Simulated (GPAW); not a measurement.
# What local fields do to BAs

BAs in the cubic space group F4̄3m, with a = 4.777 Å. GPAW computed the response with LDA, with local fields in the random-phase approximation (RPA), on a mesh of 12 × 12 × 12 k-points, with Lorentzian lines of 0.30 eV full width, widened afterwards by a Gaussian of 0.46 eV to dampen the ripples of the k-mesh.

An outer field makes the electrons answer unevenly within the cell, and that unevenness acts back on them. Leaving it out gives the dashed curve.

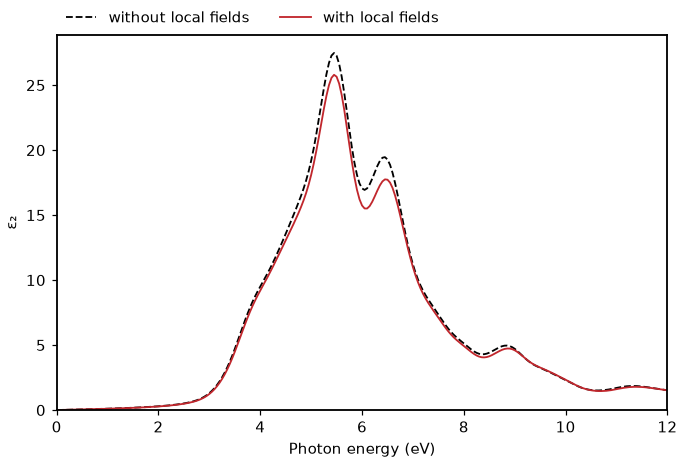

Local fields take the electrons' dielectric constant ε∞ from 10.13 to 9.70, a change of −4.3 %. Over the range shown they shrink the area under ε₂ by 5 %. The tallest peak of ε₂ stays near 5.5 eV while its height goes from 27.5 to 25.8.

Weak waves in the curves can still stem from the k-mesh. Excitons are missing, so measured absorption is stronger near its onset. The smallest gap of all, 1.14 eV on the mesh, is indirect; the weak absorption that sets in there needs phonons and is missing here. LDA as a rule gives too small gaps, so direct absorption probably starts at a higher energy in the real crystal.

Measured cost of this study's runs, whether or not they are used above (GPAW, LDA, BAs, 2 atoms, cutoff 500 eV), all on 1 thread of Intel Xeon at 2.50GHz (Skylake/Cascade Lake), shared host:

| run | k-mesh | local-field cutoff | wall time |
| --- | --- | --- | --- |
| SCF | 8×8×8 | – | 11 s |
| states at fixed density | 12×12×12 | – | 53 s |
| dielectric function | 12×12×12 | 50 eV | 16 s |

Each time is that of one step. Some steps read the files of earlier runs, which need not all be listed here.
